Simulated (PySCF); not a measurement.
# NH3 (ammonia) at HF/def2-TZVPPD

Aim: the vertical singlet–triplet gap of NH3 (ammonia) at HF/def2-TZVPPD, from 2 runs. 

Program for the calculation: PySCF 2.14.0.

**The experiment to reproduce.**

From NIST CCCBDB, for the gas: dipole moment 1.47 D.

The results are compared with them further down.

### Step 1. Starting point

NH3: 4 atoms, total charge 0, spin state singlet. As SMILES, `N`. The shape is that of a PBE0-D4/def2-TZVP optimisation.

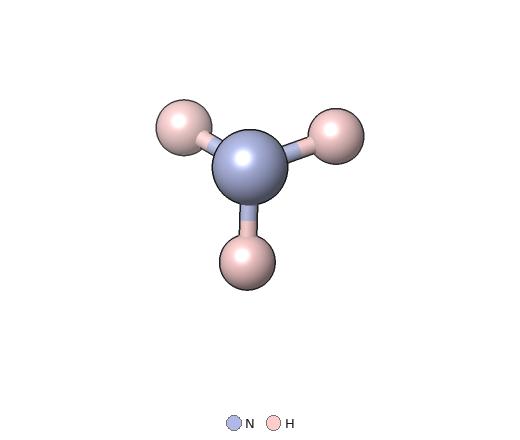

Viewed from a chosen angle; nitrogen light blue, hydrogen pink.

### Step 2. A single-point energy at HF/def2-TZVPPD

File start.xyz:

```xyz
4
H3N
N     -0.069910     0.249470     0.110930
H      0.490470    -0.301820     0.749180
H     -0.887480    -0.301940    -0.118910
H      0.466920     0.354280    -0.741200
```

File job.py:

```python
from pyscf import gto, scf

mol = gto.Mole()
mol.atom = 'start.xyz'
mol.max_memory = 1860
mol.verbose = 3
mol.basis = 'def2-tzvppd'
mol.build()

mf = scf.RHF(mol)
mf.conv_tol = 1e-10
mf.kernel()
if not mf.converged:
    mf = mf.newton().run(mf.mo_coeff, mf.mo_occ)

energy = mf.e_tot
print('E = %.10f Eh' % energy)
```

Run with:

```sh
$ OMP_NUM_THREADS=1 python job.py
```

The program printed:

```text
converged SCF energy = -56.2219458139386
E = -56.2219458139 Eh
```

Wall time 0.98 s (1 thread of Arm Neoverse V2, shared host); peak memory 0.16 GiB.

### Step 3. The triplet, same level

File input.py:

```python
from pyscf import gto, scf

mol = gto.Mole()
mol.atom = 'N -0.069910 0.249470 0.110930; H 0.490470 -0.301820 0.749180; H -0.887480 -0.301940 -0.118910; H 0.466920 0.354280 -0.741200'
mol.charge = 0
mol.spin = 2
mol.verbose = 4
mol.max_memory = 1860
mol.basis = 'def2-tzvppd'
mol.build()

mf = scf.UHF(mol)
mf.conv_tol = 1e-10
mf.kernel()
if not mf.converged:
    mf = mf.newton().run(mf.mo_coeff, mf.mo_occ)

e_tot = mf.e_tot
print('E(%s) = %.9f' % ('HF', e_tot))
```

Run with:

```sh
$ OMP_NUM_THREADS=1 python input.py
```

The program printed:

```text
PySCF version 2.14.0

[INPUT] num. atoms = 4
[INPUT] num. electrons = 10
[INPUT] charge = 0
[INPUT] spin (= nelec alpha-beta = 2S) = 2
[INPUT] symmetry False subgroup None
[INPUT] Mole.unit = angstrom
[INPUT] Symbol           X                Y                Z      unit          X                Y                Z       unit  Magmom
[INPUT]  1 N     -0.069910000000   0.249470000000   0.110930000000 AA   -0.132110753368   0.471429976295   0.209627318998 Bohr   0.0
[INPUT]  2 H      0.490470000000  -0.301820000000   0.749180000000 AA    0.926853972315  -0.570357138916   1.415745018002 Bohr   0.0
[INPUT]  3 H     -0.887480000000  -0.301940000000  -0.118910000000 AA   -1.677094141029  -0.570583906051  -0.224707333472 Bohr   0.0
[INPUT]  4 H      0.466920000000   0.354280000000  -0.741200000000 AA    0.882350922082   0.669492171411  -1.400665003528 Bohr   0.0

nuclear repulsion = 11.9495390170729
number of shells = 34
number of NR pGTOs = 109
number of NR cGTOs = 88
basis = def2-tzvppd
ecp = {}

******** <class 'pyscf.scf.uhf.UHF'> ********
method = UHF
initial guess = minao
damping factor = 0
level_shift factor = 0
DIIS = <class 'pyscf.scf.diis.CDIIS'>
diis_start_cycle = 1
diis_space = 8
diis_damp = 0
SCF conv_tol = 1e-10
SCF conv_tol_grad = None
SCF max_cycles = 50
direct_scf = True
direct_scf_tol = 1e-13
number electrons alpha = 6  beta = 4
Set gradient conv threshold to 1e-05
init E= -56.0531282593892
[... the frontier-level lines of each cycle are left out ...]


cycle= 1 E= -55.9617375178031  delta_E= 0.0914  |g|= 0.309  |ddm|= 45.9


cycle= 2 E= -56.0131507538608  delta_E= -0.0514  |g|= 0.148  |ddm|= 21.9
cycle= 3 E= -56.0212108061744  delta_E= -0.00806  |g|= 0.0277  |ddm|= 2.28
cycle= 4 E= -56.0220281149549  delta_E= -0.000817  |g|= 0.00941  |ddm|= 2.59
cycle= 5 E= -56.022170790269  delta_E= -0.000143  |g|= 0.00403  |ddm|= 0.538
cycle= 6 E= -56.0222024601922  delta_E= -3.17e-05  |g|= 0.00153  |ddm|= 0.0801
cycle= 7 E= -56.0222073404994  delta_E= -4.88e-06  |g|= 0.000455  |ddm|= 0.0351
cycle= 8 E= -56.022207726931  delta_E= -3.86e-07  |g|= 7.39e-05  |ddm|= 0.00393
cycle= 9 E= -56.0222077359859  delta_E= -9.05e-09  |g|= 1.62e-05  |ddm|= 0.00414
cycle= 10 E= -56.0222077369272  delta_E= -9.41e-10  |g|= 6.3e-06  |ddm|= 0.00318
cycle= 11 E= -56.0222077371044  delta_E= -1.77e-10  |g|= 2.91e-06  |ddm|= 0.00109
cycle= 12 E= -56.0222077371423  delta_E= -3.79e-11  |g|= 6.87e-07  |ddm|= 0.000382
Extra cycle  E= -56.0222077371432  delta_E= -9.38e-13  |g|= 3.78e-07  |ddm|= 1.53e-05
converged SCF energy = -56.0222077371432  <S^2> = 2.0067487  2S+1 = 3.0044957
E(HF) = -56.022207737
```

Wall time 1.5 s (1 thread of Arm Neoverse V2, shared host); peak memory 0.16 GiB.

### Step 4. Results

Level: HF/def2-TZVPPD.

| quantity | value |
| --- | --- |
| singlet: total energy | -56.22195 Eh |
| singlet: dipole moment | 1.60 D |
| singlet: HOMO energy | -11.65 eV |
| singlet: LUMO energy | 2.15 eV |
| singlet: HOMO–LUMO gap | 13.80 eV |
| triplet: total energy | -56.02221 Eh |
| triplet: dipole moment | 0.72 D |
| triplet: HOMO energy (highest over α and β) | -3.99 eV |
| triplet: LUMO energy (lowest over α and β) | -1.23 eV |
| triplet: ⟨S²⟩ | 2.007 |
| vertical energy of the triplet above the singlet | 5.435 eV |

What this shows: At this shape the triplet lies 5.44 eV (125 kcal/mol) above the singlet. Mulliken charges (singlet) run from -0.36 on N1 to +0.12 on H2; in a basis this large or diffuse they mean little. At HF/def2-TZVPPD: Experiment gives 1.47 D for the dipole moment (NIST CCCBDB), so the computed value is 0.13 D (9 %) too high. Mulliken charges (triplet) run from -2.74 on N1 to +0.91 on H2; in a basis this large or diffuse they mean little.
